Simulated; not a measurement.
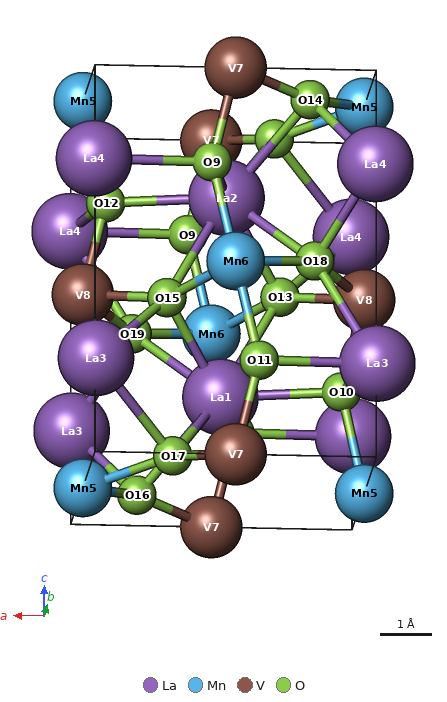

The starting structure (ball-and-stick view of the reduced cell, seen at an oblique angle; atoms are numbered from 1 in the order of the input).

**Geometry relaxation of La2MnVO6 (part 1 of 3)**

System: La2MnVO6 (P2₁/c, 20 atoms in the cell).
Method: DFT r2SCAN, scalar-relativistic, plane waves, PAW, spin-polarised.

The structure derives from a Materials Project entry. Figures and captions count atoms from 1; the log counts them from 0 in places.

## What the program printed
```
Warning: checkpoint.read: spin seed differs: saved 185e1e0e20f9…, current a15ef390009a…; the loaded state replaces the seed-built initial guess (but the starting_ns of a DFT+U solve that opens without the state's occupation matrices), so the run may converge into the producing seed's basin, or, where the symmetry group that follows from this deck's starting moments and starting_ns does not hold the saved magnetisation, lose that magnetisation at its first build. Where atoms have moved since the state was saved, this difference can also decide whether moments are moved with them. A self-consistent run of this deck without the state starts from its starting moments and, under a DFT+U term, its starting_ns
La: projections on atomic orbitals take those of the free atom [Kr 4d10] 4f0 5s2 5p6 5d1 6s2, of charge +0.00 (hamiltonian.pseudopotentials.projection_atoms); the dataset's partial waves leave at most 1.9e-5 of an orbital's norm unspanned inside its sphere
Engine: dft, aarch64-unknown-linux-gnu
Pseudopotentials: kind: paw
Pseudopotential: La, paw, valence charge 11, recommended cutoff 500 eV (meta_gga), La.paw
Pseudopotential: Mn, paw, valence charge 15, recommended cutoff 500 eV (meta_gga), Mn.paw
Pseudopotential: V, paw, valence charge 13, recommended cutoff 500 eV (meta_gga), V.paw
Pseudopotential: O, paw, valence charge 6, recommended cutoff 500 eV (meta_gga), O.paw
Functional definition: r2SCAN
  parameter k0 = 0.174
  parameter k1 = 0.065
  parameter a1 = 4.9479
  exchange = r2scan_x(k0 = k0, k1 = k1, a1 = a1)
  correlation = r2scan_c
Crystal: 20 atoms, lattice volume = 246.618 Å³
Basis set: ecut = 500 eV, 6261 PW (Γ), exchange–correlation on 180×180×288 points (64 copies of the dense FFT grid, shifted against one another)
Bands: 111, of which v1, the nominal top of the filled ones, is band 86 counted from 1 (85 counted from 0)
Symmetry: 4 space group operations
Space group: P21/c (ITA 14), of the structure as read, at distance tolerance 6.3e-5 Å
Magnetic group: BNS 14.75 (UNI 82), of the structure as read, at distance tolerance 6.3e-5 Å
k-points: 56 of 144
Non-local potential: La, projectors of the file, l = 0: 3, l = 1: 2, l = 2: 2, l = 3: 3
Non-local potential: Mn, projectors of the file, l = 0: 3, l = 1: 2, l = 2: 3, l = 3: 1
Non-local potential: V, projectors of the file, l = 0: 3, l = 1: 2, l = 2: 3, l = 3: 1
Non-local potential: O, projectors of the file, l = 0: 2, l = 1: 2, l = 2: 1
PAW form: soft (Blöchl's): semilocal exchange-correlation on the pseudo side does not see the compensation charge
PAW frozen core: La, regenerated for the run's functional (the file was generated under x = pbe(κ = 0.804, μ = 0.2195149727645171), c = pbe(β = 0.06672455060314922))
PAW frozen core: Mn, regenerated for the run's functional (the file was generated under x = pbe(κ = 0.804, μ = 0.2195149727645171), c = pbe(β = 0.06672455060314922))
PAW frozen core: V, regenerated for the run's functional (the file was generated under x = pbe(κ = 0.804, μ = 0.2195149727645171), c = pbe(β = 0.06672455060314922))
PAW frozen core: O, regenerated for the run's functional (the file was generated under x = pbe(κ = 0.804, μ = 0.2195149727645171), c = pbe(β = 0.06672455060314922))
PAW one-centre angular grid: La, 974 points (default); XC on 160 Gauss nodes
PAW one-centre angular grid: Mn, 590 points (default); XC on 160 Gauss nodes
PAW one-centre angular grid: V, 590 points (default); XC on 160 Gauss nodes
PAW one-centre angular grid: O, 302 points (default); XC on 160 Gauss nodes
Initial density: read from a saved state, or passed on in memory by an earlier SCF of this step, an earlier step, the calling program or the single point that the run made first
Stability of the state it starts from, as read at its close in the collinear treatment: not read, because the mixer in use, unlike msr1, does not test its closes by its own steps (another_mixer); its run was given moments
Starting moments: Σ|m| = 9.98 μB on 4 of 20 sites; this step starts from the density that it was given
Initial wavefunctions: pseudopotential atomic-orbital guess
Functional: x = r2scan, c = r2scan; τ floored in thin density (d = 2e-4 eV/Å³)
iter 1 solved again at ethr=3.45e-8 eV; its pass at ethr=3.10e-3 eV (dr2=5.93e-5 eV) is discarded
SCF iter   1: F=—  HF=-45555.057615 eV  |F-HF|=—  |Δ(HF+E_count)|=         —  Δρ=4.54e-5 (↑3.96e-5 ↓4.54e-5)  dr2=3.13e-6  dr2_τ=1.21e-7  dr2_m=3.20e-6  M=7.992 μB ∫|m|=11.078 μB  β_m=1.20  ethr=3.45e-8  ⟨swp⟩=5.4  Hψ=86113  notcnv=0
preconditioner: auto → Kerker (q_TF=auto, 2.569 Å⁻¹)  [metal: Δε(μ)=0.019 eV  Ē_g=11.899 eV  σ=0.050 eV  W_gap=0.21  n_scr=66 (ndim 8)  ℏωp=27.2 eV  f_vac=0.000  D(μ)=0.33/eV (n_scr^D=0)]
spin=Collinear: Kerker preconditioning applied to the charge; magnetization (m = ρ↑ − ρ↓) channel mixes plain (no charge-response kernel on spin).
SCF iter   2: F=—  HF=-45555.057616 eV  |F-HF|=—  |Δ(HF+E_count)|=   2.48e-7  Δρ=1.65e-5 (↑1.65e-5 ↓1.50e-5)  dr2=3.66e-7  dr2_τ=2.43e-8  dr2_m=2.81e-7  M=7.992 μB ∫|m|=11.077 μB  β_m=1.20  ethr=1.82e-9  ⟨swp⟩=2.0  Hψ=22065  notcnv=0  κ⁻¹=1.0e0(r=1)
SCF iter   3: F=—  HF=-45555.057617 eV  |F-HF|=—  |Δ(HF+E_count)|=   1.02e-6  Δρ=9.07e-6 (↑8.83e-6 ↓9.07e-6)  dr2=1.94e-7  dr2_τ=6.22e-9  dr2_m=2.06e-8  M=7.992 μB ∫|m|=11.077 μB  β_m=1.20  ethr=5.81e-11  ⟨swp⟩=7.9  Hψ=50404  notcnv=0  κ⁻¹=3.5e-2(r=2)
SCF iter   4: F=—  HF=-45555.057617 eV  |F-HF|=—  |Δ(HF+E_count)|=   7.60e-7  Δρ=6.29e-6 (↑5.73e-6 ↓6.29e-6)  dr2=9.12e-8  dr2_τ=2.26e-9  dr2_m=5.79e-9  M=7.992 μB ∫|m|=11.077 μB  β_m=1.20  ethr=5.81e-11  ⟨swp⟩=2.5  Hψ=45226  notcnv=0  κ⁻¹=4.8e-3(r=3)
SCF iter   5: F=—  HF=-45555.057618 eV  |F-HF|=—  |Δ(HF+E_count)|=   7.20e-7  Δρ=3.59e-6 (↑2.62e-6 ↓3.59e-6)  dr2=3.05e-8  dr2_τ=5.32e-10  dr2_m=1.70e-9  M=7.992 μB ∫|m|=11.077 μB  β_m=1.20  ethr=5.30e-11  ⟨swp⟩=4.7  Hψ=45463  notcnv=0  κ⁻¹=7.8e-4(r=4)
SCF iter   6: F=-45555.057618 eV  HF=-45555.057618 eV  |F-HF|=3.13e-8  |Δ(HF+E_count)|=   1.23e-7  Δρ=3.10e-6 (↑2.10e-6 ↓3.10e-6)  dr2=2.42e-8  dr2_τ=3.71e-10  dr2_m=1.06e-9  M=7.992 μB ∫|m|=11.077 μB  ethr=1.77e-11  ⟨swp⟩=4.1  Hψ=34758  notcnv=0
SCF 1 converged in 6 iterations: F = -45555.057618 eV  dr2 = 2.42e-8
  greatest PAW one-centre occupation: 1.006 electrons in one spin orbital (limit 2), on the Mn atom at site 5 (counted from 0), in its partial waves of l = 1
relax step   1: F+E_penalty+E_count = -45555.05761830 eV  Δ(F+E_penalty+E_count) = +0.000e0 eV  max|allowed force component| = 3.098e-1 eV/Å  Δτ_max = 0.0000 Å  P = -0.068 GPa  Ω = 246.618 Å³  (6 SCF iters, dr2 threshold 1.00e-7 eV, accepted)
Crystal: 20 atoms, lattice volume = 247.298 Å³
Basis set: ecut = 500 eV, 6265 PW (Γ), exchange–correlation on 180×180×288 points (64 copies of the dense FFT grid, shifted against one another)
Initial density: handed on by an earlier stage of this run
Initial wavefunctions: those handed on with the density
iter 1 solved again at ethr=4.30e-6 eV; its pass at ethr=3.10e-3 eV (dr2=7.40e-3 eV) is discarded
SCF iter   1: F=—  HF=-45555.084480 eV  |F-HF|=—  |Δ(HF+E_count)|=         —  Δρ=1.77e-3 (↑1.77e-3 ↓6.40e-4)  dr2=7.21e-3  dr2_τ=1.42e-2  dr2_m=2.13e-3  M=8.000 μB ∫|m|=11.148 μB  β_m=1.20  ethr=4.30e-6  ⟨swp⟩=3.3  Hψ=61439  notcnv=0
preconditioner: auto → Resta (q_TF=auto, 2.568 Å⁻¹)  ε∞=6.2  [insulator: Δε(μ)=0.157 eV  Ē_g=11.900 eV  σ=0.050 eV  W_gap=0.97  n_scr=66 (ndim 8)  ℏωp=27.1 eV  f_vac=0.000  D(μ)=0.01/eV (n_scr^D=0)  ε∞_Penn≈6.2]
spin=Collinear: Resta preconditioning applied to the charge; magnetization (m = ρ↑ − ρ↓) channel mixes plain (no charge-response kernel on spin).
SCF iter   2: F=—  HF=-45555.087999 eV  |F-HF|=—  |Δ(HF+E_count)|=   3.52e-3  Δρ=6.09e-4 (↑4.13e-4 ↓6.09e-4)  dr2=1.13e-3  dr2_τ=4.16e-5  dr2_m=2.25e-4  M=7.999 μB ∫|m|=11.149 μB  β_m=1.20  ethr=4.19e-6  ⟨swp⟩=2.4  Hψ=24045  notcnv=0  κ⁻¹=1.0e0(r=1)
SCF iter   3: F=—  HF=-45555.088751 eV  |F-HF|=—  |Δ(HF+E_count)|=   7.52e-4  Δρ=3.18e-4 (↑3.15e-4 ↓3.18e-4)  dr2=5.87e-4  dr2_τ=1.34e-5  dr2_m=1.04e-5  M=7.999 μB ∫|m|=11.150 μB  β_m=1.20  ethr=6.55e-7  ⟨swp⟩=2.0  Hψ=13519  notcnv=0  κ⁻¹=1.7e-2(r=2)
SCF iter   4: F=—  HF=-45555.089000 eV  |F-HF|=—  |Δ(HF+E_count)|=   2.49e-4  Δρ=2.29e-4 (↑2.02e-4 ↓2.29e-4)  dr2=2.61e-4  dr2_τ=5.32e-6  dr2_m=3.23e-6  M=7.999 μB ∫|m|=11.153 μB  β_m=1.20  ethr=3.42e-7  ⟨swp⟩=1.9  Hψ=16222  notcnv=0  κ⁻¹=3.6e-3(r=3)
SCF iter   5: F=—  HF=-45555.089231 eV  |F-HF|=—  |Δ(HF+E_count)|=   2.31e-4  Δρ=1.26e-4 (↑9.12e-5 ↓1.26e-4)  dr2=4.57e-5  dr2_τ=8.14e-7  dr2_m=1.19e-6  M=7.999 μB ∫|m|=11.159 μB  β_m=1.20  ethr=1.52e-7  ⟨swp⟩=2.0  Hψ=22070  notcnv=0  κ⁻¹=4.2e-4(r=4)
SCF iter   6: F=—  HF=-45555.089269 eV  |F-HF|=—  |Δ(HF+E_count)|=   3.78e-5  Δρ=1.08e-4 (↑7.01e-5 ↓1.08e-4)  dr2=2.80e-5  dr2_τ=4.27e-7  dr2_m=9.54e-7  M=7.999 μB ∫|m|=11.161 μB  β_m=1.20  ethr=2.66e-8  ⟨swp⟩=2.0  Hψ=21748  notcnv=0  κ⁻¹=9.5e-5(r=5)
SCF iter   7: F=—  HF=-45555.089310 eV  |F-HF|=—  |Δ(HF+E_count)|=   4.08e-5  Δρ=8.87e-5 (↑5.14e-5 ↓8.87e-5)  dr2=1.68e-5  dr2_τ=2.62e-7  dr2_m=9.10e-7  M=7.999 μB ∫|m|=11.162 μB  β_m=1.20  ethr=1.63e-8  ⟨swp⟩=2.4  Hψ=21883  notcnv=0  κ⁻¹=2.3e-5(r=6)
SCF iter   8: F=—  HF=-45555.089352 eV  |F-HF|=—  |Δ(HF+E_count)|=   4.22e-5  Δρ=6.45e-5 (↑3.90e-5 ↓6.45e-5)  dr2=9.31e-6  dr2_τ=1.44e-7  dr2_m=4.37e-7  M=7.999 μB ∫|m|=11.163 μB  β_m=1.20  ethr=9.78e-9  ⟨swp⟩=2.7  Hψ=22007  notcnv=0  κ⁻¹=7.1e-6(r=7)
SCF iter   9: F=—  HF=-45555.089375 eV  |F-HF|=—  |Δ(HF+E_count)|=   2.34e-5  Δρ=4.33e-5 (↑3.19e-5 ↓4.33e-5)  dr2=5.12e-6  dr2_τ=8.06e-8  dr2_m=1.25e-7  M=7.999 μB ∫|m|=11.164 μB  β_m=1.20  ethr=5.41e-9  ⟨swp⟩=2.8  Hψ=22035  notcnv=0  κ⁻¹=5.0e-6(r=8)
SCF iter  10: F=-45555.089391 eV  HF=-45555.089390 eV  |F-HF|=9.67e-7  |Δ(HF+E_count)|=   1.49e-5  Δρ=1.82e-5 (↑1.52e-5 ↓1.82e-5)  dr2=1.07e-6  dr2_τ=2.03e-8  dr2_m=3.05e-8  M=7.999 μB ∫|m|=11.164 μB  ethr=1.16e-9  ⟨swp⟩=11.9  Hψ=80652  notcnv=0
SCF 2 converged in 10 iterations: F = -45555.089391 eV  dr2 = 1.07e-6
  greatest PAW one-centre occupation: 1.006 electrons in one spin orbital (limit 2), on the Mn atom at site 4 (counted from 0), in its partial waves of l = 1
relax step   2: F+E_penalty+E_count = -45555.08939111 eV  Δ(F+E_penalty+E_count) = -3.177e-2 eV  max|allowed force component| = 1.494e-1 eV/Å  Δτ_max = 0.0109 Å  P = -0.202 GPa  Ω = 247.298 Å³  energy of the carried Pulay correction = -4.218e-4 eV  (10 SCF iters, dr2 threshold 2.00e-6 eV, accepted)
[... from here on the SCF iterations and repeated set-up lines of each step are left out, up to the last step ...]
SCF 3 converged in 10 iterations: F = -45555.095801 eV  dr2 = 1.11e-6
relax step   3: F+E_penalty+E_count = -45555.09580084 eV  Δ(F+E_penalty+E_count) = -6.410e-3 eV  max|allowed force component| = 9.373e-2 eV/Å  Δτ_max = 0.0137 Å  P = +0.237 GPa  Ω = 247.340 Å³  energy of the carried Pulay correction = -4.481e-4 eV  (10 SCF iters, dr2 threshold 1.40e-6 eV, accepted)
SCF 4 converged in 12 iterations: F = -45555.097989 eV  dr2 = 2.75e-7
relax step   4: F+E_penalty+E_count = -45555.09798915 eV  Δ(F+E_penalty+E_count) = -2.188e-3 eV  max|allowed force component| = 8.365e-2 eV/Å  Δτ_max = 0.0089 Å  P = +0.400 GPa  Ω = 247.187 Å³  energy of the carried Pulay correction = -3.528e-4 eV  (12 SCF iters, dr2 threshold 5.49e-7 eV, accepted)
SCF 5 converged in 13 iterations: F = -45555.101780 eV  dr2 = 6.57e-7
relax step   5: F+E_penalty+E_count = -45555.10177975 eV  Δ(F+E_penalty+E_count) = -3.791e-3 eV  max|allowed force component| = 7.738e-2 eV/Å  Δτ_max = 0.0107 Å  P = +0.014 GPa  Ω = 247.786 Å³  energy of the carried Pulay correction = -7.235e-4 eV  (13 SCF iters, dr2 threshold 7.59e-7 eV, accepted)
SCF 6 converged in 14 iterations: F = -45555.106177 eV  dr2 = 3.16e-7
relax step   6: F+E_penalty+E_count = -45555.10617685 eV  Δ(F+E_penalty+E_count) = -4.397e-3 eV  max|allowed force component| = 8.902e-2 eV/Å  Δτ_max = 0.0071 Å  P = -0.077 GPa  Ω = 247.939 Å³  energy of the carried Pulay correction = -8.182e-4 eV  (14 SCF iters, dr2 threshold 3.74e-7 eV, accepted)
SCF 7 converged in 13 iterations: F = -45555.111827 eV  dr2 = 3.43e-7
relax step   7: F+E_penalty+E_count = -45555.11182684 eV  Δ(F+E_penalty+E_count) = -5.650e-3 eV  max|allowed force component| = 8.243e-2 eV/Å  Δτ_max = 0.0075 Å  P = -0.066 GPa  Ω = 248.003 Å³  energy of the carried Pulay correction = -8.580e-4 eV  (13 SCF iters, dr2 threshold 4.95e-7 eV, accepted)
SCF 8 converged in 13 iterations: F = -45554.940245 eV  dr2 = 1.69e-7
relax step   8: F+E_penalty+E_count = -45554.94024536 eV  Δ(F+E_penalty+E_count) = +1.716e-1 eV  max|allowed force component| = 5.136e-1 eV/Å  Δτ_max = 0.0872 Å  P = +0.589 GPa  Ω = 248.736 Å³  energy of the carried Pulay correction = -1.309e-3 eV  (13 SCF iters, dr2 threshold 4.25e-7 eV, rejected (line search))
SCF 9 converged in 24 iterations: F = -45555.120267 eV  dr2 = 4.94e-11
relax step   9: F+E_penalty+E_count = -45555.12026741 eV  Δ(F+E_penalty+E_count) = -8.441e-3 eV  max|allowed force component| = 3.846e-2 eV/Å  Δτ_max = 0.0113 Å  P = -0.111 GPa  Ω = 248.088 Å³  energy of the carried Pulay correction = -9.101e-4 eV  (24 SCF iters, accepted)
SCF 10 converged in 11 iterations: F = -45555.121507 eV  dr2 = 8.34e-8
relax step  10: F+E_penalty+E_count = -45555.12150703 eV  Δ(F+E_penalty+E_count) = -1.240e-3 eV  max|allowed force component| = 4.658e-2 eV/Å  Δτ_max = 0.0118 Å  P = +0.170 GPa  Ω = 247.943 Å³  energy of the carried Pulay correction = -8.209e-4 eV  (11 SCF iters, dr2 threshold 9.25e-8 eV, accepted)
SCF 11 converged in 8 iterations: F = -45555.121696 eV  dr2 = 8.55e-8
relax step  11: F+E_penalty+E_count = -45555.12169567 eV  Δ(F+E_penalty+E_count) = -1.886e-4 eV  max|allowed force component| = 1.973e-2 eV/Å  Δτ_max = 0.0032 Å  P = -0.099 GPa  Ω = 248.209 Å³  energy of the carried Pulay correction = -9.849e-4 eV  (8 SCF iters, dr2 threshold 1.36e-7 eV, accepted)
SCF 12 converged in 10 iterations: F = -45555.121964 eV  dr2 = 1.38e-8
relax step  12: F+E_penalty+E_count = -45555.12196351 eV  Δ(F+E_penalty+E_count) = -2.678e-4 eV  max|allowed force component| = 8.287e-3 eV/Å  Δτ_max = 0.0020 Å  P = +0.007 GPa  Ω = 248.077 Å³  energy of the carried Pulay correction = -9.033e-4 eV  (10 SCF iters, dr2 threshold 3.33e-8 eV, accepted)
Initial wavefunctions: pseudopotential atomic-orbital guess (no wavefunctions were taken with the density)
iter 1 solved again at ethr=3.93e-8 eV; its pass at ethr=3.10e-3 eV (dr2=6.75e-5 eV) is discarded
SCF iter   1: F=—  HF=-45555.122931 eV  |F-HF|=—  |Δ(HF+E_count)|=         —  Δρ=3.98e-5 (↑3.73e-5 ↓3.98e-5)  dr2=3.92e-7  dr2_τ=1.64e-7  dr2_m=8.65e-8  M=7.999 μB ∫|m|=11.321 μB  β_m=1.20  ethr=3.93e-8  ⟨swp⟩=5.4  Hψ=87489  notcnv=0
preconditioner: auto → Resta (q_TF=auto, 2.567 Å⁻¹)  ε∞=6.2  [insulator: Δε(μ)=0.126 eV  Ē_g=11.903 eV  σ=0.050 eV  W_gap=0.90  n_scr=66 (ndim 8)  ℏωp=27.1 eV  f_vac=0.000  D(μ)=0.09/eV (n_scr^D=0)  ε∞_Penn≈6.2]
spin=Collinear: Resta preconditioning applied to the charge; magnetization (m = ρ↑ − ρ↓) channel mixes plain (no charge-response kernel on spin).
SCF iter   2: F=—  HF=-45555.122811 eV  |F-HF|=—  |Δ(HF+E_count)|=   1.20e-4  Δρ=2.71e-5 (↑2.71e-5 ↓2.66e-5)  dr2=2.06e-7  dr2_τ=8.19e-7  dr2_m=3.49e-9  M=7.999 μB ∫|m|=11.321 μB  β_m=1.20  ethr=2.28e-10  ⟨swp⟩=2.2  Hψ=22105  notcnv=0  κ⁻¹=1.0e0(r=1)
SCF iter   3: F=—  HF=-45555.122822 eV  |F-HF|=—  |Δ(HF+E_count)|=   1.15e-5  Δρ=2.06e-5 (↑2.06e-5 ↓2.05e-5)  dr2=1.25e-7  dr2_τ=4.78e-7  dr2_m=5.85e-11  M=7.999 μB ∫|m|=11.321 μB  β_m=1.20  ethr=1.20e-10  ⟨swp⟩=1.5  Hψ=14282  notcnv=0  κ⁻¹=4.9e-2(r=2)
SCF iter   4: F=—  HF=-45555.122838 eV  |F-HF|=—  |Δ(HF+E_count)|=   1.59e-5  Δρ=1.07e-6 (↑7.71e-7 ↓1.07e-6)  dr2=2.60e-9  dr2_τ=5.71e-10  dr2_m=8.41e-10  M=7.999 μB ∫|m|=11.321 μB  β_m=1.20  ethr=7.27e-11  ⟨swp⟩=2.0  Hψ=22064  notcnv=0  κ⁻¹=7.1e-3(r=3)
SCF iter   5: F=—  HF=-45555.122838 eV  |F-HF|=—  |Δ(HF+E_count)|=   3.73e-8  Δρ=6.49e-7 (↑4.77e-7 ↓6.49e-7)  dr2=1.19e-9  dr2_τ=8.50e-11  dr2_m=6.86e-11  M=7.999 μB ∫|m|=11.321 μB  β_m=1.20  ethr=1.51e-12  ⟨swp⟩=2.0  Hψ=21397  notcnv=0  κ⁻¹=1.1e-3(r=4)
SCF iter   6: F=—  HF=-45555.122838 eV  |F-HF|=—  |Δ(HF+E_count)|=  5.75e-10  Δρ=5.26e-7 (↑3.82e-7 ↓5.26e-7)  dr2=6.71e-10  dr2_τ=5.18e-11  dr2_m=2.05e-11  M=7.999 μB ∫|m|=11.321 μB  β_m=1.20  ethr=1.00e-12  ⟨swp⟩=2.0  Hψ=21732  notcnv=0  κ⁻¹=9.8e-5(r=5)
SCF iter   7: F=—  HF=-45555.122838 eV  |F-HF|=—  |Δ(HF+E_count)|=   1.14e-9  Δρ=4.00e-7 (↑2.86e-7 ↓4.00e-7)  dr2=3.72e-10  dr2_τ=2.44e-11  dr2_m=1.30e-11  M=7.999 μB ∫|m|=11.321 μB  β_m=1.20  ethr=1.00e-12  ⟨swp⟩=2.0  Hψ=13328  notcnv=0  κ⁻¹=4.2e-5(r=6)
SCF iter   8: F=-45555.122838 eV  HF=-45555.122838 eV  |F-HF|=2.11e-10  |Δ(HF+E_count)|=  9.90e-10  Δρ=2.57e-7 (↑1.75e-7 ↓2.57e-7)  dr2=1.45e-10  dr2_τ=4.53e-12  dr2_m=4.93e-12  M=7.999 μB ∫|m|=11.321 μB  ethr=1.00e-12  ⟨swp⟩=4.5  Hψ=46317  notcnv=0
SCF 13 converged in 8 iterations: F = -45555.122838 eV  dr2 = 1.45e-10
relax step  13: F+E_penalty+E_count = -45555.12283828 eV  Δ(F+E_penalty+E_count) = -8.748e-4 eV  max|allowed force component| = 8.261e-3 eV/Å  Δτ_max = 0.0000 Å  P = +0.006 GPa  Ω = 248.077 Å³  stress off target by 1.94e-2 GPa  SCF on the basis re-selected at this cell (its energy is not comparable with the rows above)  (8 SCF iters)
```

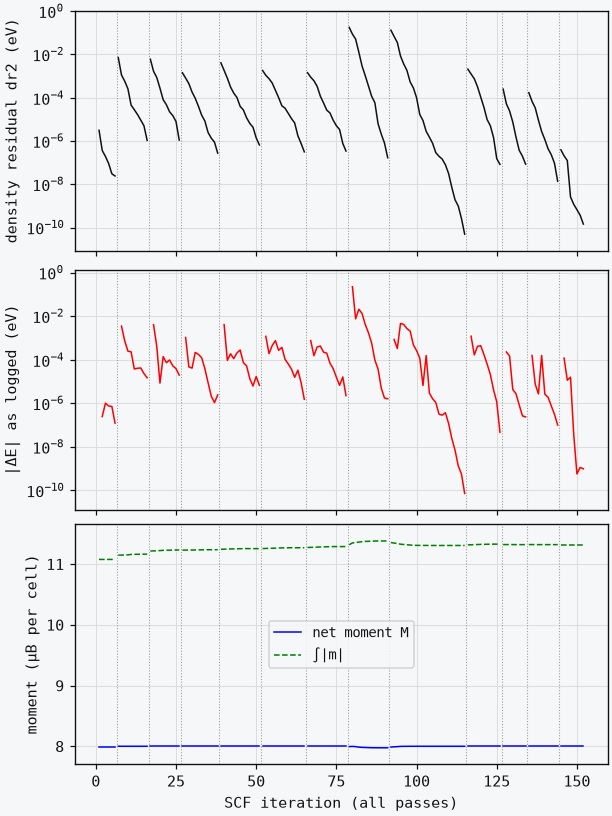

Convergence of the self-consistent field: density residual dr2, size of the energy change and magnetic moment against the SCF iteration. The dotted lines part the SCF passes of the relaxation: geometry steps, rejected trials and re-solves on a re-selected basis. The 13 passes take 6 to 24 iterations each, 152 in all. The net moment stays at 8.0 μB per cell.

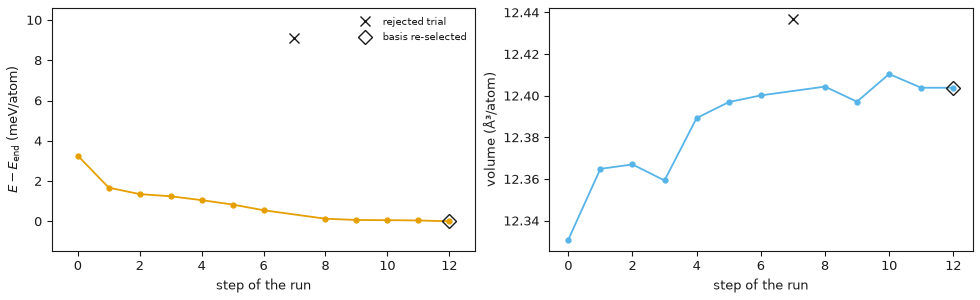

Progress of the relaxation, step by step (the first geometry is step 0 here and step 1 in the log).

Run time: the r2SCAN cell relaxation behind this (20 atoms in its input) took 17 min of wall time on 8 threads of Arm Neoverse V2, with a peak memory of 4.4 GiB. The command was `dft run input.yaml --threads 8 --pin off --max-ram 22528MiB --backend cpu --events-out ev --progress --plain --runs-dir out`. The host was shared with other jobs. The program was a development build.
